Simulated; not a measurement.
# Pulling apart: apex to apex contact, between Pd (111) faces with pyramids, part 4 of 7

Aim: conductance and force as the electrodes are drawn apart.

The experiment to be reproduced. The histogram of clean palladium break junctions peaks at about 1.8 G0 for a one-atom contact (Csonka et al., Phys. Rev. Lett. (2004), arXiv:cond-mat/0404538).

DFT PBE, plane waves, PAW; relaxation of a junction, electrodes held but for their tips (the session's first sound run).

So far, conductance of the junction (G₀): step 3 (transmission between the leads, displacement 0 Å) 2.15; step 5 (displacement 0.3 Å) 2.04.

## (7) Transmission between the leads, displacement 0.6 Å

This step: DFT PBE, plane waves, PAW; transmission of a junction between electrodes.

The transmission is computed for this geometry in the same way.

input.yaml reads:

```yaml
crystal:
  lattice:
    - [8.3580021536, 0.0, 0.0]
    - [4.1790010768, 7.2382421899, 0.0]
    - [0.0, 0.0, 23.2617747831]
  atoms:
    - { symbol: Pd, position: [0.722222222, 0.722222222, 4.0e-10] }
    - { symbol: Pd, position: [0.722222222, 0.055555556, 4.0e-10] }
    - { symbol: Pd, position: [0.722222222, 0.388888889, 4.0e-10] }
    - { symbol: Pd, position: [0.055555556, 0.722222222, 4.0e-10] }
    - { symbol: Pd, position: [0.0555555557, 0.0555555557, 4.0e-10] }
    - { symbol: Pd, position: [0.0555555557, 0.3888888887, 4.0e-10] }
    - { symbol: Pd, position: [0.388888889, 0.722222222, 4.0e-10] }
    - { symbol: Pd, position: [0.3888888887, 0.0555555557, 4.0e-10] }
    - { symbol: Pd, position: [0.388888889, 0.388888889, 4.0e-10] }
    - { symbol: Pd, position: [0.8333333333, 0.8333333333, 0.0977896179] }
    - { symbol: Pd, position: [0.833333333, 0.166666667, 0.0977896179] }
    - { symbol: Pd, position: [0.833333333, 0.5, 0.0977896179] }
    - { symbol: Pd, position: [0.166666667, 0.833333333, 0.0977896179] }
    - { symbol: Pd, position: [0.1666666667, 0.1666666667, 0.0977896179] }
    - { symbol: Pd, position: [0.166666667, 0.5, 0.0977896179] }
    - { symbol: Pd, position: [0.5, 0.833333333, 0.0977896179] }
    - { symbol: Pd, position: [0.5, 0.166666667, 0.0977896179] }
    - { symbol: Pd, position: [0.5, 0.5, 0.0977896179] }
    - { symbol: Pd, position: [0.9444444443, 0.9444444443, 0.1955792349] }
    - { symbol: Pd, position: [0.944444444, 0.277777778, 0.1955792349] }
    - { symbol: Pd, position: [0.9444444443, 0.6111111113, 0.1955792349] }
    - { symbol: Pd, position: [0.277777778, 0.944444444, 0.1955792349] }
    - { symbol: Pd, position: [0.277777778, 0.277777778, 0.1955792349] }
    - { symbol: Pd, position: [0.277777778, 0.611111111, 0.1955792349] }
    - { symbol: Pd, position: [0.6111111113, 0.9444444443, 0.1955792349] }
    - { symbol: Pd, position: [0.611111111, 0.277777778, 0.1955792349] }
    - { symbol: Pd, position: [0.611111111, 0.611111111, 0.1955792349] }
    - { symbol: Pd, position: [0.3897166208, 0.3897166208, 0.289206956] }
    - { symbol: Pd, position: [0.7205667584, 0.3897166208, 0.289206956] }
    - { symbol: Pd, position: [0.3897166208, 0.7205667584, 0.289206956] }
    - { symbol: Pd, position: [0.5, 0.5, 0.380302495] }
    - { symbol: Pd, position: [0.5, 0.5, 0.5219078877] }
    - { symbol: Pd, position: [0.6102833792, 0.6102833792, 0.6130034267] }
    - { symbol: Pd, position: [0.2794332416, 0.6102833792, 0.6130034267] }
    - { symbol: Pd, position: [0.6102833792, 0.2794332416, 0.6130034267] }
    - { symbol: Pd, position: [0.388888889, 0.388888889, 0.7066311479] }
    - { symbol: Pd, position: [0.388888889, 0.722222222, 0.7066311479] }
    - { symbol: Pd, position: [0.3888888887, 0.0555555557, 0.7066311479] }
    - { symbol: Pd, position: [0.722222222, 0.388888889, 0.7066311479] }
    - { symbol: Pd, position: [0.722222222, 0.722222222, 0.7066311479] }
    - { symbol: Pd, position: [0.722222222, 0.055555556, 0.7066311479] }
    - { symbol: Pd, position: [0.0555555557, 0.3888888887, 0.7066311479] }
    - { symbol: Pd, position: [0.055555556, 0.722222222, 0.7066311479] }
    - { symbol: Pd, position: [0.0555555557, 0.0555555557, 0.7066311479] }
    - { symbol: Pd, position: [0.5, 0.5, 0.8044207649] }
    - { symbol: Pd, position: [0.5, 0.833333333, 0.8044207649] }
    - { symbol: Pd, position: [0.5, 0.166666667, 0.8044207649] }
    - { symbol: Pd, position: [0.833333333, 0.5, 0.8044207649] }
    - { symbol: Pd, position: [0.8333333333, 0.8333333333, 0.8044207649] }
    - { symbol: Pd, position: [0.833333333, 0.166666667, 0.8044207649] }
    - { symbol: Pd, position: [0.166666667, 0.5, 0.8044207649] }
    - { symbol: Pd, position: [0.166666667, 0.833333333, 0.8044207649] }
    - { symbol: Pd, position: [0.1666666667, 0.1666666667, 0.8044207649] }
    - { symbol: Pd, position: [0.611111111, 0.611111111, 0.9022103824] }
    - { symbol: Pd, position: [0.6111111113, 0.9444444443, 0.9022103824] }
    - { symbol: Pd, position: [0.611111111, 0.277777778, 0.9022103824] }
    - { symbol: Pd, position: [0.9444444443, 0.6111111113, 0.9022103824] }
    - { symbol: Pd, position: [0.9444444443, 0.9444444443, 0.9022103824] }
    - { symbol: Pd, position: [0.944444444, 0.277777778, 0.9022103824] }
    - { symbol: Pd, position: [0.277777778, 0.611111111, 0.9022103824] }
    - { symbol: Pd, position: [0.277777778, 0.944444444, 0.9022103824] }
    - { symbol: Pd, position: [0.277777778, 0.277777778, 0.9022103824] }
kpoints:
  mp_grid: { grid: [4, 4, 1] }
scf:
  occupations: { method: fermi_dirac, width: 0.1 }
hamiltonian:
  xc: pbe
output:
  transmission:
    leads: [[53, 0]]
    e_range: [-0.42, 0.42]
    de: 0.035
    kmesh: [4, 4]
  write_potential: true
  write_density: true
  volumetric_format: npy
```

Command:

```
> dft run input.yaml --threads 16 --pin off --max-ram 61440MiB --backend cuda --events-out ev --progress --plain --runs-dir out --max-vram 78GiB
```

Numbers of over 12 decimals in the logs are rounded to 6 here.

Output:

```text
[...]
Crystal: 62 atoms, lattice volume = 1407.273 Å³
Basis set: ecut = 420 eV, 27353 PW (Γ)
Bands: 670, of which v1, the nominal top of the filled ones, is band 558 counted from 1 (557 counted from 0)
Symmetry: 12 space group operations
[...]
k-points: 4 of 16
[...]
transmission: 152 of 152 steps passed
[...]
SCF converged after 13 iterations
[...]
--- Transmission ---
  basis      : 517 plane waves across, 38 finite elements along
  points     : 4, standing for a mesh of 4 x 4
  on the GPU : 4 of these points
[...]
filled         : 45.6 meV over the level at which it is neutral
    channels       : 1.056250e1 a spin
[...]
junction   : crystal 0 to crystal 0, -0.44 to 20.55 Å
    transmission   : 1.546456e0 a spin
[...]
resistance     : 4.4774e-3 Ω µm² beyond half of each lead's own
```

Elapsed: 1.8 min, on 1 × NVIDIA GB200 with 16 threads of Arm Neoverse V2, shared host; peak memory 6.1 GiB.

Table of transmission, one spin by energy, zero at the Fermi level:

```
energy (eV)  transmission, one spin
     -0.420                   0.513
     -0.350                   0.658
     -0.280                    1.11
     -0.210                    1.45
     -0.175                    1.42
     -0.105                    1.66
     -0.035                    1.94
      0.000                    1.55
      0.035                    1.15
      0.105                    1.03
      0.175                   0.800
      0.210                   0.783
      0.280                   0.763
      0.350                   0.746
      0.420                   0.726
```

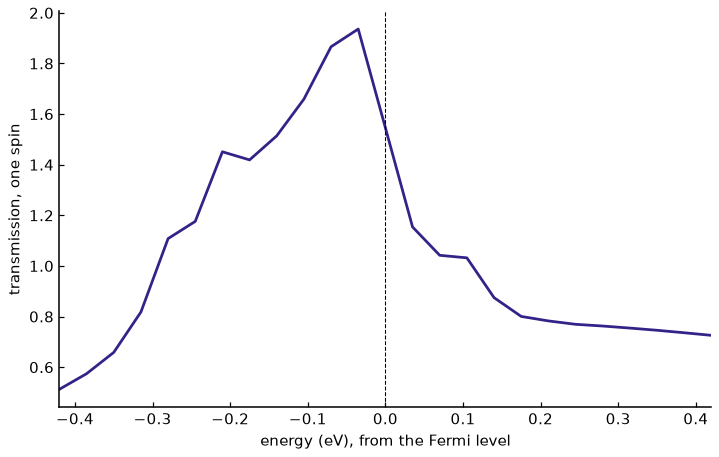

Transmission, one spin against energy.

The conductance is 1.51 G₀. The conductance is 0.74 times that of the last run that gave one. The lead's Hamiltonian steps by 58.8 meV, which the program calls too much for a lead. The largest term of the program's error estimate is 95 %, from band edges of the leads and from resonances.

## (8) Relaxation of the scattering region, displacement 0.9 Å

This step: DFT PBE, plane waves, PAW; relaxation of a junction, electrodes held but for their tips.

The electrodes are moved to a displacement of 0.9 Å, starting from the last relaxed geometry, with the added length put in thirds behind each tip atom and into one gap between the tips; the free atoms then relax.

The cell differs from the one that the last finished run ended in (c 23.262 → 23.562 Å).

input.yaml reads:

```yaml
crystal:
  lattice:
    - [8.3580021536, 0.0, 0.0]
    - [4.1790010768, 7.2382421899, 0.0]
    - [0.0, 0.0, 23.5617747831]
  atoms:
    - { symbol: Pd, position: [0.722222222, 0.722222222, 0.0] }
    - { symbol: Pd, position: [0.722222222, 0.055555556, 0.0] }
    - { symbol: Pd, position: [0.722222222, 0.388888889, 0.0] }
    - { symbol: Pd, position: [0.055555556, 0.722222222, 0.0] }
    - { symbol: Pd, position: [0.055555556, 0.055555556, 0.0] }
    - { symbol: Pd, position: [0.055555556, 0.388888889, 0.0] }
    - { symbol: Pd, position: [0.388888889, 0.722222222, 0.0] }
    - { symbol: Pd, position: [0.388888889, 0.055555556, 0.0] }
    - { symbol: Pd, position: [0.388888889, 0.388888889, 0.0] }
    - { symbol: Pd, position: [0.833333333, 0.833333333, 0.096544513] }
    - { symbol: Pd, position: [0.833333333, 0.166666667, 0.096544513] }
    - { symbol: Pd, position: [0.833333333, 0.5, 0.096544513] }
    - { symbol: Pd, position: [0.166666667, 0.833333333, 0.096544513] }
    - { symbol: Pd, position: [0.166666667, 0.166666667, 0.096544513] }
    - { symbol: Pd, position: [0.166666667, 0.5, 0.096544513] }
    - { symbol: Pd, position: [0.5, 0.833333333, 0.096544513] }
    - { symbol: Pd, position: [0.5, 0.166666667, 0.096544513] }
    - { symbol: Pd, position: [0.5, 0.5, 0.096544513] }
    - { symbol: Pd, position: [0.944444444, 0.944444444, 0.193089025] }
    - { symbol: Pd, position: [0.944444444, 0.277777778, 0.193089025] }
    - { symbol: Pd, position: [0.944444444, 0.611111111, 0.193089025] }
    - { symbol: Pd, position: [0.277777778, 0.944444444, 0.193089025] }
    - { symbol: Pd, position: [0.277777778, 0.277777778, 0.193089025] }
    - { symbol: Pd, position: [0.277777778, 0.611111111, 0.193089025] }
    - { symbol: Pd, position: [0.611111111, 0.944444444, 0.193089025] }
    - { symbol: Pd, position: [0.611111111, 0.277777778, 0.193089025] }
    - { symbol: Pd, position: [0.611111111, 0.611111111, 0.193089025] }
    - { symbol: Pd, position: [0.389716621, 0.389716621, 0.285524632] }
    - { symbol: Pd, position: [0.720566758, 0.389716621, 0.285524632] }
    - { symbol: Pd, position: [0.389716621, 0.720566758, 0.285524632] }
    - { symbol: Pd, position: [0.5, 0.5, 0.379704461] }
    - { symbol: Pd, position: [0.5, 0.5, 0.523751027] }
    - { symbol: Pd, position: [0.610283379, 0.610283379, 0.617930856] }
    - { symbol: Pd, position: [0.279433242, 0.610283379, 0.617930856] }
    - { symbol: Pd, position: [0.610283379, 0.279433242, 0.617930856] }
    - { symbol: Pd, position: [0.388888889, 0.388888889, 0.710366463] }
    - { symbol: Pd, position: [0.388888889, 0.722222222, 0.710366463] }
    - { symbol: Pd, position: [0.388888889, 0.055555556, 0.710366463] }
    - { symbol: Pd, position: [0.722222222, 0.388888889, 0.710366463] }
    - { symbol: Pd, position: [0.722222222, 0.722222222, 0.710366463] }
    - { symbol: Pd, position: [0.722222222, 0.055555556, 0.710366463] }
    - { symbol: Pd, position: [0.055555556, 0.388888889, 0.710366463] }
    - { symbol: Pd, position: [0.055555556, 0.722222222, 0.710366463] }
    - { symbol: Pd, position: [0.055555556, 0.055555556, 0.710366463] }
    - { symbol: Pd, position: [0.5, 0.5, 0.806910975] }
    - { symbol: Pd, position: [0.5, 0.833333333, 0.806910975] }
    - { symbol: Pd, position: [0.5, 0.166666667, 0.806910975] }
    - { symbol: Pd, position: [0.833333333, 0.5, 0.806910975] }
    - { symbol: Pd, position: [0.833333333, 0.833333333, 0.806910975] }
    - { symbol: Pd, position: [0.833333333, 0.166666667, 0.806910975] }
    - { symbol: Pd, position: [0.166666667, 0.5, 0.806910975] }
    - { symbol: Pd, position: [0.166666667, 0.833333333, 0.806910975] }
    - { symbol: Pd, position: [0.166666667, 0.166666667, 0.806910975] }
    - { symbol: Pd, position: [0.611111111, 0.611111111, 0.903455487] }
    - { symbol: Pd, position: [0.611111111, 0.944444444, 0.903455487] }
    - { symbol: Pd, position: [0.611111111, 0.277777778, 0.903455487] }
    - { symbol: Pd, position: [0.944444444, 0.611111111, 0.903455487] }
    - { symbol: Pd, position: [0.944444444, 0.944444444, 0.903455487] }
    - { symbol: Pd, position: [0.944444444, 0.277777778, 0.903455487] }
    - { symbol: Pd, position: [0.277777778, 0.611111111, 0.903455487] }
    - { symbol: Pd, position: [0.277777778, 0.944444444, 0.903455487] }
    - { symbol: Pd, position: [0.277777778, 0.277777778, 0.903455487] }
kpoints:
  mp_grid: { grid: [2, 2, 1] }
scf:
  occupations: { method: fermi_dirac, width: 0.1 }
hamiltonian:
  xc: pbe
relax:
  constraints:
    - { sites: [0, 1, 2, 3, 4, 5, 6, 7, 8, 9, 10, 11, 12, 13, 14, 15, 16, 17, 18, 19, 20, 21, 22, 23, 24, 25, 26, 35, 36, 37, 38, 39, 40, 41, 42, 43, 44, 45, 46, 47, 48, 49, 50, 51, 52, 53, 54, 55, 56, 57, 58, 59, 60, 61] }
  f_tol: 0.05
  max_steps: 45
```

Output:

```text
[...]
Crystal: 62 atoms, lattice volume = 1425.422 Å³
Basis set: ecut = 420 eV, 27727 PW (Γ), exchange–correlation on 120×120×320 points (8 copies of the dense FFT grid, shifted against one another)
Bands: 670, of which v1, the nominal top of the filled ones, is band 558 counted from 1 (557 counted from 0)
Symmetry: 12 space group operations
[...]
k-points: 2 of 4
[...]
- { symbol: Pd, position: [0.388889, 0.722222, 3.5483869762737767e-10] }
    - { symbol: Pd, position: [0.388889, 0.055556, 3.5483869762737767e-10] }
    - { symbol: Pd, position: [0.388889, 0.388889, 3.5483869762737767e-10] }
    - { symbol: Pd, position: [0.833333, 0.833333, 0.096545] }
    - { symbol: Pd, position: [0.833333333, 0.166667, 0.096545] }
[...]
- { symbol: Pd, position: [0.944444, 0.277778, 0.903455] }
    - { symbol: Pd, position: [0.277778, 0.611111, 0.903455] }
    - { symbol: Pd, position: [0.277778, 0.944444, 0.903455] }
    - { symbol: Pd, position: [0.277777778, 0.277778, 0.903455] }
[key lines of the parts left out:]
SCF converged after 10 iterations
```

The job ended after 4.5 s (1 × NVIDIA GB200 with 16 threads; peak memory 1.5 GiB; 9.9 s of CPU time).

Relaxation path:

| step | energy less that of the first step (eV) | largest force component (eV/Å) |
| --- | --- | --- |
| 1 | 0.0000 | 0.6215 |
| 2 | -0.0939 | 0.1032 |
| 3 | -0.1030 | 0.0808 |
| 4 | -0.1041 | 0.0094 |

The run keeps the 12 symmetry operations that it works with, so distortions that break them were not tested.

The atoms that moved most (Å):

| atom | dx | dy | dz | length |
| --- | --- | --- | --- | --- |
| Pd31 | 0.000 | 0.000 | -0.167 | 0.167 |
| Pd32 | 0.000 | 0.000 | 0.167 | 0.167 |
| Pd30 | 0.000 | 0.011 | -0.020 | 0.023 |
| Pd29 | 0.010 | -0.006 | -0.020 | 0.023 |
| Pd28 | -0.010 | -0.006 | -0.020 | 0.023 |
| Pd33 | 0.010 | 0.006 | 0.020 | 0.023 |
| Pd34 | -0.010 | 0.006 | 0.020 | 0.023 |
| Pd35 | 0.000 | -0.011 | 0.020 | 0.023 |

The largest force component on a free atom ends at 0.009 eV/Å, under the limit of 0.05. The apex atoms end 3.73 Å apart.

## (9) The open system, displacement 0.9 Å

This step: DFT PBE, plane waves, PAW; transmission of a junction between electrodes.

The transmission is computed for this geometry in the same way.

input.yaml reads:

```yaml
crystal:
  lattice:
    - [8.3580021536, 0.0, 0.0]
    - [4.1790010768, 7.2382421899, 0.0]
    - [0.0, 0.0, 23.5617747831]
  atoms:
    - { symbol: Pd, position: [0.722222222, 0.722222222, 4.0e-10] }
    - { symbol: Pd, position: [0.722222222, 0.055555556, 4.0e-10] }
    - { symbol: Pd, position: [0.722222222, 0.388888889, 4.0e-10] }
    - { symbol: Pd, position: [0.055555556, 0.722222222, 4.0e-10] }
    - { symbol: Pd, position: [0.0555555557, 0.0555555557, 4.0e-10] }
    - { symbol: Pd, position: [0.0555555557, 0.3888888887, 4.0e-10] }
    - { symbol: Pd, position: [0.388888889, 0.722222222, 4.0e-10] }
    - { symbol: Pd, position: [0.3888888887, 0.0555555557, 4.0e-10] }
    - { symbol: Pd, position: [0.388888889, 0.388888889, 4.0e-10] }
    - { symbol: Pd, position: [0.8333333333, 0.8333333333, 0.0965445129] }
    - { symbol: Pd, position: [0.833333333, 0.166666667, 0.0965445129] }
    - { symbol: Pd, position: [0.833333333, 0.5, 0.0965445129] }
    - { symbol: Pd, position: [0.166666667, 0.833333333, 0.0965445129] }
    - { symbol: Pd, position: [0.1666666667, 0.1666666667, 0.0965445129] }
    - { symbol: Pd, position: [0.166666667, 0.5, 0.0965445129] }
    - { symbol: Pd, position: [0.5, 0.833333333, 0.0965445129] }
    - { symbol: Pd, position: [0.5, 0.166666667, 0.0965445129] }
    - { symbol: Pd, position: [0.5, 0.5, 0.0965445129] }
    - { symbol: Pd, position: [0.9444444443, 0.9444444443, 0.1930890249] }
    - { symbol: Pd, position: [0.944444444, 0.277777778, 0.1930890249] }
    - { symbol: Pd, position: [0.9444444443, 0.6111111113, 0.1930890249] }
    - { symbol: Pd, position: [0.277777778, 0.944444444, 0.1930890249] }
    - { symbol: Pd, position: [0.277777778, 0.277777778, 0.1930890249] }
    - { symbol: Pd, position: [0.277777778, 0.611111111, 0.1930890249] }
    - { symbol: Pd, position: [0.6111111113, 0.9444444443, 0.1930890249] }
    - { symbol: Pd, position: [0.611111111, 0.277777778, 0.1930890249] }
    - { symbol: Pd, position: [0.611111111, 0.611111111, 0.1930890249] }
    - { symbol: Pd, position: [0.3889229374, 0.3889229374, 0.2846635665] }
    - { symbol: Pd, position: [0.7221541252, 0.3889229374, 0.2846635665] }
    - { symbol: Pd, position: [0.3889229374, 0.7221541252, 0.2846635665] }
    - { symbol: Pd, position: [0.5, 0.5, 0.3726128354] }
    - { symbol: Pd, position: [0.5, 0.5, 0.5308426523] }
    - { symbol: Pd, position: [0.6110770626, 0.6110770626, 0.6187919213] }
    - { symbol: Pd, position: [0.2778458748, 0.6110770626, 0.6187919213] }
    - { symbol: Pd, position: [0.6110770626, 0.2778458748, 0.6187919213] }
    - { symbol: Pd, position: [0.388888889, 0.388888889, 0.7103664629] }
    - { symbol: Pd, position: [0.388888889, 0.722222222, 0.7103664629] }
    - { symbol: Pd, position: [0.3888888887, 0.0555555557, 0.7103664629] }
    - { symbol: Pd, position: [0.722222222, 0.388888889, 0.7103664629] }
    - { symbol: Pd, position: [0.722222222, 0.722222222, 0.7103664629] }
    - { symbol: Pd, position: [0.722222222, 0.055555556, 0.7103664629] }
    - { symbol: Pd, position: [0.0555555557, 0.3888888887, 0.7103664629] }
    - { symbol: Pd, position: [0.055555556, 0.722222222, 0.7103664629] }
    - { symbol: Pd, position: [0.0555555557, 0.0555555557, 0.7103664629] }
    - { symbol: Pd, position: [0.5, 0.5, 0.8069109749] }
    - { symbol: Pd, position: [0.5, 0.833333333, 0.8069109749] }
    - { symbol: Pd, position: [0.5, 0.166666667, 0.8069109749] }
    - { symbol: Pd, position: [0.833333333, 0.5, 0.8069109749] }
    - { symbol: Pd, position: [0.8333333333, 0.8333333333, 0.8069109749] }
    - { symbol: Pd, position: [0.833333333, 0.166666667, 0.8069109749] }
    - { symbol: Pd, position: [0.166666667, 0.5, 0.8069109749] }
    - { symbol: Pd, position: [0.166666667, 0.833333333, 0.8069109749] }
    - { symbol: Pd, position: [0.1666666667, 0.1666666667, 0.8069109749] }
    - { symbol: Pd, position: [0.611111111, 0.611111111, 0.9034554874] }
    - { symbol: Pd, position: [0.6111111113, 0.9444444443, 0.9034554874] }
    - { symbol: Pd, position: [0.611111111, 0.277777778, 0.9034554874] }
    - { symbol: Pd, position: [0.9444444443, 0.6111111113, 0.9034554874] }
    - { symbol: Pd, position: [0.9444444443, 0.9444444443, 0.9034554874] }
    - { symbol: Pd, position: [0.944444444, 0.277777778, 0.9034554874] }
    - { symbol: Pd, position: [0.277777778, 0.611111111, 0.9034554874] }
    - { symbol: Pd, position: [0.277777778, 0.944444444, 0.9034554874] }
    - { symbol: Pd, position: [0.277777778, 0.277777778, 0.9034554874] }
kpoints:
  mp_grid: { grid: [4, 4, 1] }
scf:
  occupations: { method: fermi_dirac, width: 0.1 }
hamiltonian:
  xc: pbe
output:
  transmission:
    leads: [[53, 0]]
    e_range: [-0.42, 0.42]
    de: 0.035
    kmesh: [4, 4]
  write_potential: true
  write_density: true
  volumetric_format: npy
```

Output:

```text
[...]
Crystal: 62 atoms, lattice volume = 1425.422 Å³
Basis set: ecut = 420 eV, 27727 PW (Γ)
Bands: 670, of which v1, the nominal top of the filled ones, is band 558 counted from 1 (557 counted from 0)
Symmetry: 12 space group operations
[...]
k-points: 4 of 16
[...]
transmission: 152 of 152 steps passed
[...]
SCF converged after 13 iterations
[...]
--- Transmission ---
  basis      : 517 plane waves across, 38 finite elements along
  points     : 4, standing for a mesh of 4 x 4
  on the GPU : 4 of these points
[...]
filled         : 45.4 meV over the level at which it is neutral
    channels       : 1.056250e1 a spin
[...]
junction   : crystal 0 to crystal 0, -0.44 to 20.85 Å
    transmission   : 7.448561e-1 a spin
[...]
resistance     : 1.0087e-2 Ω µm² beyond half of each lead's own
```

Elapsed: 1.7 min, on 1 × NVIDIA GB200 with 16 threads; peak memory 6.5 GiB.

The conductance is 0.724 G₀. The conductance is 0.48 times that of the last run that gave one. The lead's Hamiltonian steps by 59.1 meV, which the program calls too much for a lead. The largest term of the program's error estimate is 91 %, from band edges of the leads and from resonances.

(Continued in part 5 of 7.)

[Logs are printed without paths, hosts, clocks, repeated set-up lines and the standing remarks that a program may print on its own settings, such as how far it seeks lower states.]

[Hosts, paths, dates, database ids (printed as entryN), source tags and the programs' standing remarks are cut or masked in the printed files.]
